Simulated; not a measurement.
# KMnF3, mode at Γ of 53.8i cm⁻¹, pattern of space group no. 12: energy from the parent against largest atomic shift, fitted and tested on a withheld row

System: KMnF3, mode at Γ of 53.8i cm⁻¹, pattern of space group no. 12, 2 K, 2 Mn and 6 F in the cell. Cell as run: a = 5.890, b = 5.890, c = 5.890 Å, angles 90.0, 60.0, 60.0°, 10 atoms. From the study “KMnF3 (Pm-3m): a soft mode frozen in”.

Method: DFT PBEsol, scalar-relativistic, plane waves, PAW; PAW set soft_1. Settings shared by all rows: cutoff 420 eV, Gaussian occupations, smearing width 0.02 eV. Of the 3 patterns followed to their end from this parent, this one ends 0.104 meV/atom above the lowest, I4/mcm. Another end point lies within 1 meV/atom; how such a difference moves with mesh and cutoff was not tested. Each path keeps the symmetry of its pattern, so a lower phase may lie along a pattern not tried.

Computed values, one withheld:

```
largest atomic shift (Å)  energy from the parent (meV/atom)
                       0                              0.000
                    0.04                             -0.064
                    0.08                             -0.243
                    0.14                             -0.652
                    0.22                                  ?
                    0.32                             -0.396
                    0.45                              6.344
```

Q: Fit the rows given and predict the energy from the parent at largest atomic shift = 0.22 Å.

**Law.** Measured from the parent, where it is zero, the energy is expanded in even powers of the amplitude, as for a mode whose two signs are alike. In symbols, E = c2 u² + c4 u⁴ + c6 u⁶, with energy from the parent in meV/atom.

**Fit.** Least squares on 5 rows gives c2 = -40.2642, c4 = 357.38 and c6 = -18.943.

```csv
largest atomic shift (Å),computed,fit,computed − fit
0.04,-0.064,-0.0635,-0.0005
0.08,-0.243,-0.2431,0.0001
0.14,-0.652,-0.6520,0.0000
0.32,-0.396,-0.3960,0.0000
0.45,6.344,6.3440,0.0000
```

The quadratic term is negative, so the parent is unstable along this mode; the fit's minimum lies at u = 0.238 Å, 1.14 meV/atom down.

**Prediction.** At largest atomic shift = 0.22 Å the law predicts -1.1138 meV/atom. The computed value is -1.112 meV/atom, 0.0018 above the prediction. The row lies between fitted rows, so this is an interpolation. The miss is 7.9 times the rms residual of the fit, 0.0002.

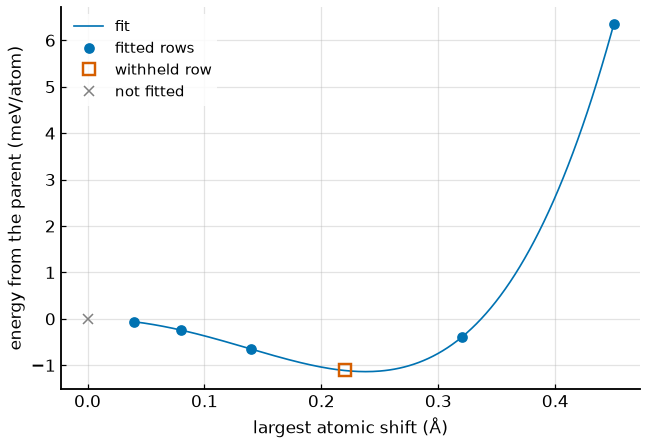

The rows, the fitted law and the withheld row.

Wall times in the study that this comes from, which may hold more runs than are used here (PBEsol, spin-polarised, KMnF3, cutoff 420 eV), all on 4 threads of Intel Xeon Platinum 8375C at 2.90GHz (Ice Lake), shared host:

| run | atoms | k-mesh | runs | wall time |
| --- | --- | --- | --- | --- |
| SCF | 5 | 8×8×8 | 1 | 5 s |
| SCF | 10 | 8×8×8 | 22 | 5.8 to 61 s each |
| SCF | 10 | 8×8×4 | 1 | 9.2 s |
| SCF | 10 | 4×4×4 | 1 | 1.9 s |
| cell relaxation | 10 | 6×6×6 | 2 | 17 to 20 s each |
| cell relaxation | 10 | 8×8×8 | 4 | 10 s to 2.4 min each |
| DFPT phonons | 10 | 8×8×8 | 1 | 20 min |

[Logs are printed without paths, hosts, clocks, repeated set-up lines and the standing remarks that a program may print on its own settings, such as how far it seeks lower states.]

[Hosts, paths, dates, database ids (printed as entryN), source tags and the programs' standing remarks are cut or masked in the printed files.]
